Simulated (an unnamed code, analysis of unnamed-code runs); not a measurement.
# Charge state +1 of Zn_Mg in MgO (Fm-3m), part 2 of 2

Wanted: the geometry of Zn_Mg at charge +1 in MgO (Fm-3m), and the states that it brings. We take a cell of 54 host atoms with 1 Mg taken out and 1 Zn put in.

unnamed code; plane-wave PAW DFT, PBEsol; relaxation and single points of a defect supercell at fixed charge in a uniform background.

So far: Set-up; Relaxing the atoms, PBEsol.

### 2. Relaxing the atoms, PBEsol (continued)

Level of this step: plane-wave PAW DFT, PBEsol; relaxation of all atoms of a defect supercell at fixed charge in a uniform background; PAW set soft_1 (unnamed code).

Step by step:

```csv
step,energy less that of the first step (eV),largest force component (eV/Å)
1,0.0000,0.8032
2,-0.4566,0.5348
3,-0.7097,0.0440
4,-0.7108,0.0132
5,-0.7109,0.0018
```

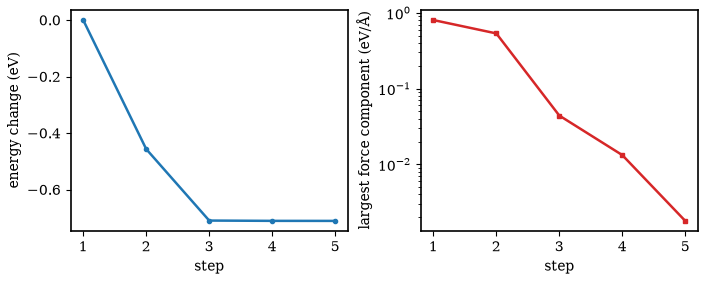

Energy and largest force along the relaxation.

The atoms that moved most (Å, from the sites as typed, ahead of the random displacement, the mean shift of all atoms taken out):

```csv
atom,dx,dy,dz,length
Mg29,0.000,0.000,-0.014,0.014
Mg19,0.000,-0.014,0.000,0.014
Mg1,0.000,0.000,0.014,0.014
Mg7,-0.014,0.000,0.000,0.014
Mg23,0.014,0.000,0.000,0.014
Mg11,0.000,0.014,0.000,0.014
```

The largest force component ends at 0.0018 eV/Å, within the tolerance of 0.01 eV/Å. The energy fell by 0.71 eV, counted from the randomly displaced start.

Neighbours of Zn51 at the end:

```csv
atom,distance (Å)
O28,2.109
O50,2.109
O46,2.109
O32,2.109
O44,2.109
O34,2.109
Mg45,2.985
Mg47,2.985
Mg35,2.985
Mg33,2.985
Mg9,2.985
Mg53,2.985
Mg15,2.985
Mg21,2.985
Mg13,2.985
Mg39,2.985
```

### 3. Single point on the relaxed structure

The relaxed structure is kept and the sampling changed to a 2×2×2 shifted mesh. This run also reports how far each state near the gap is spread, and the spin density at the nuclei.

The sampling is now a 2×2×2 shifted mesh.

File qp1_M1.point/input.yaml:

```yaml
crystal:
  checkpoint: "../qp1_M1.relax_smeared.run"
  host: checkpoint
total_charge: 1
basis:
  ecutwfc: 420
  xc_grid: 2
hamiltonian:
  xc: pbesol
  pseudopotentials: { kind: paw, paw: { folder: soft_1 }, xc_functional: pbe }
kpoints:
  mp_grid: { grid: [2, 2, 2], shift: [0.5, 0.5, 0.5] }
magnetization:
  spin_polarized: true
  initial_magnetization: 1
  spin_locking: { lock_magnetization: hard }
scf:
  occupations: { method: fermi_dirac, width: 0.01 }
  max_iter: 60
output:
  forces: true
  eigenvalues: true
  charged_corrections:
    epsilon: 3.24
    static_epsilon: 10.37
    defect_position: [0.666667, 0.666667, 0.333333]
  eigenstates: { localisation: true }
  populations: true
  efg: {}
  band_densities: [{ bands: [v1, v1] }, { bands: [c1, c1] }]
  write_density: true
  write_potential: true
  volumetric_format: npy
  elf: true
checkpoint:
  read: "../qp1_M1.relax_smeared.run"
  write: "../qp1_M1.point.run"
  compress: false
  write_wavefunctions: false
  write_every: 100000
```

On the command line:

```console
> dft run input.yaml --threads 4 --pin off --max-ram 7536MiB --backend cpu --events-out ev --progress --plain --runs-dir out
```

Numbers of over 12 decimals in the logs are rounded to 6 here.

The program printed:

```text
[...]
Warning: at least one further symmetry operation maps every atom of the structure, as the run holds it, onto an atom to within 1.07e-5 (fractional), and is not used: to satisfy it, and what else the atoms miss by up to 2.00e-5, twice [...]
crystal.checkpoint: the structure is that of <dir>, a `relax` run, at its step 5: its result, under pbesol at a charge of 1 e; 54 atoms read, 0 with a starting moment; crystal.structure_sha256 for this input is
[...]
Crystal: 54 atoms, lattice volume = 505.423 Å³
Basis set: ecut = 420 eV, 9841 PW (Γ), exchange–correlation on 120×120×120 points (8 copies of the dense FFT grid, shifted against one another)
Bands: 271, of which v1, the nominal top of the filled ones, is band 217 counted from 1 (216 counted from 0)
Symmetry: 1 space group operations
[...]
k-points: 4 of 8 (time reversal used)
[...]
Stability of the state it starts from, as read at its close in the collinear treatment: not read negative (Ritz values of 1 − χ₀K, real part plus size of imaginary part, from 1.1 to 1.3, by its mixing steps under no symmetry); [...]
Starting moments: Σ|m| = 1 μB on 54 of 54 sites; this step starts from the density that it was given
[...]
iter 1 solved again at ethr=2.87e-5 eV; its pass at ethr=3.10e-3 eV (dr2=1.24e-1 eV) is discarded
[...]
SCF iter  11: F=-68222.676064 eV  HF=-68222.676064 eV  |F-HF|=2.26e-9  |Δ(HF+E_count)|=  4.95e-10  Δρ=5.59e-7 (↑2.99e-7 ↓5.59e-7)  dr2=3.12e-9  dr2_m=2.34e-10  M=1.000 μB ∫|m|=1.107 μB  ethr=7.30e-12  ⟨swp⟩=6.0  Hψ=10043  notcnv=0
SCF 1 converged in 11 iterations: F = -68222.676064 eV  dr2 = 3.12e-9
[...]
SCF converged after 11 iterations
[...]
Magnetization: 1.0000 μB (217.0000 up, 216.0000 down)
Absolute magnetization: 1.1063 μB (∫|ρ↑−ρ↓|, with the PAW one-centre terms)
[...]
Per-site moments (μB) at R_I (Å): [(0.00050565, 0.863706), (0.029482, 0.868552), (-0.000171184, 0.869754), [... 51 left out ...]
Free energy (F): -68222.676064 eV
[...]
Internal energy: -68222.669898 eV  (E = F + TS)
E sigma→0 (E₀):  -68222.672981 eV
Entropy (-TS):   -0.006166 eV (-0.114 meV/atom)
Fermi energy:    7.920013 (↑ 10.358452, ↓ 7.919952) eV
[...]
--- Forces (eV/Å), atoms counted from 1 ---
  atom   1  Mg     0.00845554     0.00917935     0.03247331
  atom   2  O     -0.01389382    -0.01403947     0.00843343
  [... 18 atoms left out ...]
  atom  21  Mg     0.00431540    -0.00455247    -0.00067222
  [... 6 atoms left out ...]
  atom  28  O      0.01031322     0.01017070     0.02953118
  [... 3 atoms left out ...]
  atom  32  O      0.01044242     0.02967094     0.01015696
  atom  33  Mg     0.01742069    -0.01399449    -0.01419099
  atom  34  O     -0.02984489    -0.01042235    -0.01046065
  atom  35  Mg     0.00405289    -0.00099972    -0.00467129
  [... 8 atoms left out ...]
  atom  44  O      0.02979228     0.01023884     0.01013321
  [... 1 atom left out ...]
  atom  46  O     -0.01021506    -0.02975052    -0.01048358
  [... 3 atoms left out ...]
  atom  50  O     -0.01031774    -0.01044308    -0.02959688
  atom  51  Zn    -0.00001868    -0.00022856     0.00036296
  [... 3 atoms left out ...]
  max |Σ_I F_I| component: 7.86e-6 eV/Å
--- PAW observables at the nuclei: V_zz in 10²¹ V/m², potentials from the cell's mean, atoms counted from 1 ---
  [... 40 lines on atoms farther from the defect left out ...]
  atom  21  Mg V_zz =    -0.163971   η = 0.1069   by run symmetry: allowed
            electrostatic potential = -1104.649388 V   contact ρ = 7791.655116 e/Å³   contact ρ_s (e/Å³): all electrons -0.023179, valence -0.022809
  [... 12 lines on atoms farther from the defect left out ...]
  atom  28  O  V_zz =    +4.357252   η = 0.0500   by run symmetry: allowed
[...]
atom  32  O  V_zz =    +4.353287   η = 0.0502   by run symmetry: allowed
[...]
atom  33  Mg V_zz =    -0.153057   η = 0.2000   by run symmetry: allowed
[...]
atom  34  O  V_zz =    +4.350558   η = 0.0504   by run symmetry: allowed
[...]
atom  35  Mg V_zz =    -0.163505   η = 0.1062   by run symmetry: allowed
[...]
atom  44  O  V_zz =    +4.350697   η = 0.0502   by run symmetry: allowed
[...]
atom  46  O  V_zz =    +4.351298   η = 0.0503   by run symmetry: allowed
[...]
atom  50  O  V_zz =    +4.355852   η = 0.0502   by run symmetry: allowed
[...]
atom  51  Zn V_zz =    +0.067826   η = 0.0416   by run symmetry: allowed
[...]
--- Charged-cell corrections in eV (Makov–Payne, q = +1.000 e, ε = 3.240 of the electrons, 10.370 with the ions) ---
[...]
E_corr1          = +0.805746  (monopole, q²α_M/2εL)
  F Makov-Payne    = n/a  (the rows are of the electrons' constant alone; dft place-levels tells what screens the charge)
[...]
--- Band table (eV; the first three rows and the last of 8) ---
[...]
[... further k-points left out ...]
--- Löwdin populations: 54 sites ---
  site symbol       q [e]    m [muB]
     0     Mg      8.4663    -0.0014
     1      O      7.3556     0.0326
  [... 18 atoms left out ...]
    20     Mg      8.4666    -0.0014
  [... 6 atoms left out ...]
    27      O      7.3064     0.0840
  [... 3 atoms left out ...]
    31      O      7.3065     0.0839
    32     Mg      8.4666    -0.0014
    33      O      7.3066     0.0838
    34     Mg      8.4666    -0.0014
  [... 8 atoms left out ...]
    43      O      7.3065     0.0838
  [... 1 atom left out ...]
    45      O      7.3065     0.0838
  [... 3 atoms left out ...]
    49      O      7.3065     0.0839
    50     Zn     10.5264     0.0522
  [... 3 atoms left out ...]
  spilling = 0.009054 (of n_electrons = 433.000000)
--- Band densities, each state counted as filled ---
  window                                       electrons  max residual (eV)  cut levels
  bands: [v1, v1]                    1.000000 + 1.000000             2.7e-8           2
  bands: [c1, c1]                    1.000000 + 1.000000             8.3e-5           0
```

The job ended after 1.9 min (4 threads of Arm Neoverse V1, shared host; peak memory 2.9 GiB; 7.6 min of CPU time).

Reading the cycles: dr2 is the Hartree energy of the density residual (eV), the measure of convergence; HF is the Harris–Foulkes estimate of the energy, which meets the free energy F at convergence.

Under PBEsol at a 2×2×2 shifted mesh the largest force component on this structure is 0.03 eV/Å.

From eigenstates.tsv, first k-point; energies on the run's zero. The participation number counts the atoms that a state is spread over, of 54; bands count from 0.

```csv
spin,band,energy (eV),occupation,participation,largest share on,share
down,209,7.447,1.00,21.7,O16,0.06
down,210,7.475,1.00,28.8,O6,0.05
down,211,7.597,1.00,27.8,O8,0.06
down,212,7.597,1.00,27.8,O54,0.06
down,213,7.835,1.00,18.8,O34,0.11
down,214,7.835,1.00,18.8,O50,0.12
down,215,7.938,0.14,24.0,O34,0.08
down,216,7.938,0.14,24.0,O28,0.09
down,217,12.874,0.00,45.6,Zn51,0.07
down,218,14.677,0.00,27.4,Zn51,0.13
down,219,15.271,0.00,36.0,Zn51,0.10
up,211,7.547,1.00,28.2,O8,0.06
up,212,7.547,1.00,28.2,O20,0.06
up,213,7.696,1.00,13.4,O28,0.15
up,214,7.696,1.00,13.4,O34,0.13
up,215,7.860,1.00,29.9,O14,0.04
up,216,7.860,1.00,29.9,O36,0.04
up,217,12.850,0.00,44.6,Zn51,0.07
up,218,14.638,0.00,25.5,Zn51,0.14
up,219,15.242,0.00,37.1,Zn51,0.09
up,220,15.592,0.00,46.0,O34,0.04
up,221,15.592,0.00,46.0,O28,0.04
```

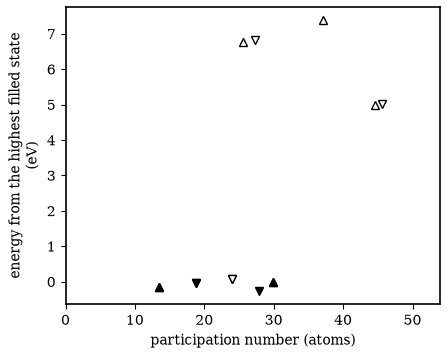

States next to the filling edge at the first k-point: energy against spread. Filled marks are occupied, open marks empty; triangles up and down are the spins.

Valence electrons by atom (Löwdin), nearest atoms first, with the excess over far atoms of the same element, which can also hold differences between inequivalent host sites (the log counts sites from 0):

```csv
atom,distance from the centre (Å),electrons,excess
Zn51,0.01,10.526,-
O32,2.10,7.306,-0.051
O34,2.10,7.307,-0.051
O28,2.11,7.306,-0.051
O50,2.11,7.306,-0.051
O44,2.11,7.307,-0.051
O46,2.11,7.307,-0.051
Mg21,2.98,8.467,-0.001
```

The largest moments in the atoms' spheres: Zn51 0.08, O28 0.07, O50 0.07, O32 0.07, O44 0.07, O46 0.07 μB.

Contact couplings A = (2/3) μ0 ge μB gN μN ρs / (2S h), for each element's most abundant magnetic isotope:

```csv
atom,isotope,distance from the centre (Å),contact spin density (e/Å³),A (MHz)
Zn51,67Zn,0.01,-0.673,-28.0
O28,17O,2.11,0.0411,-3.7
O50,17O,2.11,0.0411,-3.7
O32,17O,2.10,0.0410,-3.7
O46,17O,2.11,0.0410,-3.7
O44,17O,2.11,0.0410,-3.7
O34,17O,2.10,0.0409,-3.7
Mg19,25Mg,4.22,-0.0255,1.0
Mg29,25Mg,4.23,-0.0255,1.0
Mg1,25Mg,4.23,-0.0254,1.0
```

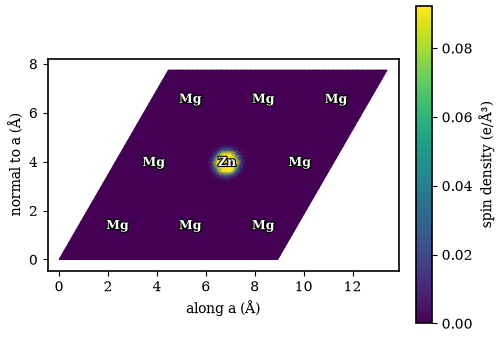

Spin density in the ac plane at fractional y = 0.667, through the centre, with atoms of Mg and Zn within 0.45 Å of it.

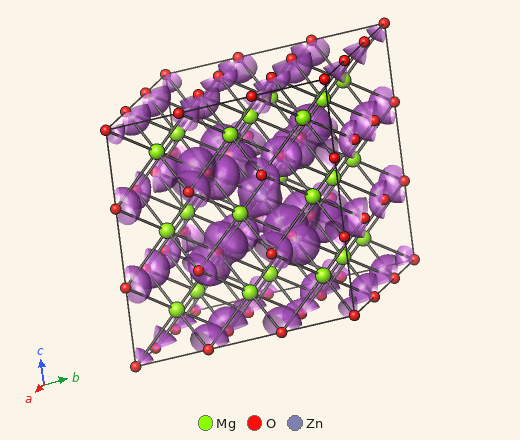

Surface of spin density = 0.0083 e/Å³, which holds about 70 % of the integral of its size. Bonds to atoms that aren't drawn are left out.

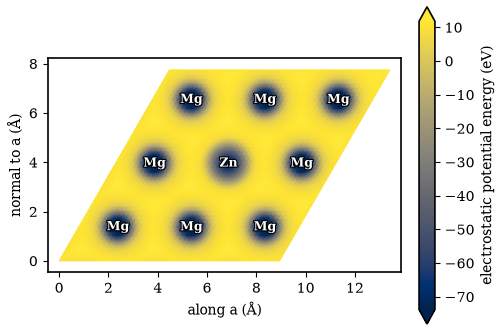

Electrostatic potential energy in the ac plane at fractional y = 0.667, through the centre, with atoms of Mg and Zn within 0.45 Å of it. With pseudopotentials it is smooth inside the atoms' cores, unlike the true potential.

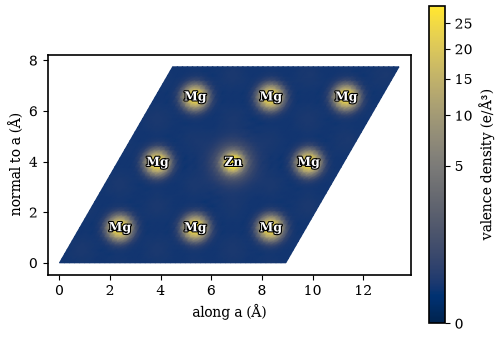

Valence density in the ac plane at fractional y = 0.667, through the centre, with atoms of Mg and Zn within 0.45 Å of it. It is the smooth field of the valence electrons, not physical close to the nuclei. The colour scale is stretched toward low values.

From the caveats of place-levels on the PBEsol run of this state at a 2×2×2 shifted mesh, each cut to its opening words:

- charge +1 (1 μB): it parts from the run at its places by a charge that spreads by about 2 Å along one vector (1.3 Å or more is wide), by its potential at epsilon 3.24, taken for [...]
- charge +1 (1 μB): a band-filling correction moves a carrier to the host's band edge, which changes its energy by -0.158 eV
- charge +1 (1 μB): its alignment with the host at atomic sites is doubtful: the cell is too small to show whether the defect's potential has decayed: take a larger one

### 4. Results

- charge: +1
- total moment: 1.00 μB, locked in the input
- energy gained in the first finished relaxation of this state as set up: 0.71 eV, from the randomly displaced start
- largest displacement from the ideal sites: 0.01 Å
- neighbours of Zn51: O 2.11, O 2.11, O 2.11, O 2.11, O 2.11, O 2.11 Å
- move of Zn51 off its site: 0.00 Å
- states at the filling edge: filled in part
- largest moment in an atom's sphere: 0.08 μB on Zn51

What this shows: At charge +1 the cell relaxes by 0.71 eV from its start (a figure that depends in part on that start) in its first finished relaxation; after the last one (PBEsol) atoms stand up to 0.01 Å from the ideal sites. place-levels (PBEsol) holds charge +1 at 1 μB, and puts (+1/0) at 0.00 eV (with band filling) above the valence top, with a gap of 4.62 eV. The energy fell by 0.711 eV from the randomly displaced start; against the sites as typed, Mg29 ends farthest off, by 0.01 Å, once the mean shift is taken out. Against a neutral run at the same places, place-levels reads the difference in charge as wide (2.01 Å where it is widest against the cell, wide from 1.26 Å); the carrier so read can be that of either run. Under PBEsol at a 2×2×2 shifted mesh, some levels at the filling edge are filled in part, under a smearing of 0.01 eV. Under PBEsol at a 2×2×2 shifted mesh, the place-levels run that reads this state adds a band-filling term of -0.16 eV, which it does where it finds carriers beyond a band edge of the host. Under PBEsol the spin or a carrier reads as spread out; as far as it is, those hyperfine couplings shrink as the cell grows and aren't those of a centre alone. What this leaves open: the images are only 8.9 Å apart; PBEsol makes the gap too small and tends to spread out bound carriers.

[Logs are printed without paths, hosts, clocks, repeated set-up lines and the standing remarks that a program may print on its own settings, such as how far it seeks lower states.]

[Hosts, paths, dates, database ids (printed as entryN), source tags and the programs' standing remarks are cut or masked in the printed files.]

[A defect's name tells the site on which it was built; relaxed atoms can leave that site.]

[For some hosts the program warned that the k-mesh of the response run may be too coarse for force constants and the static dielectric constant; such warnings are not shown here.]
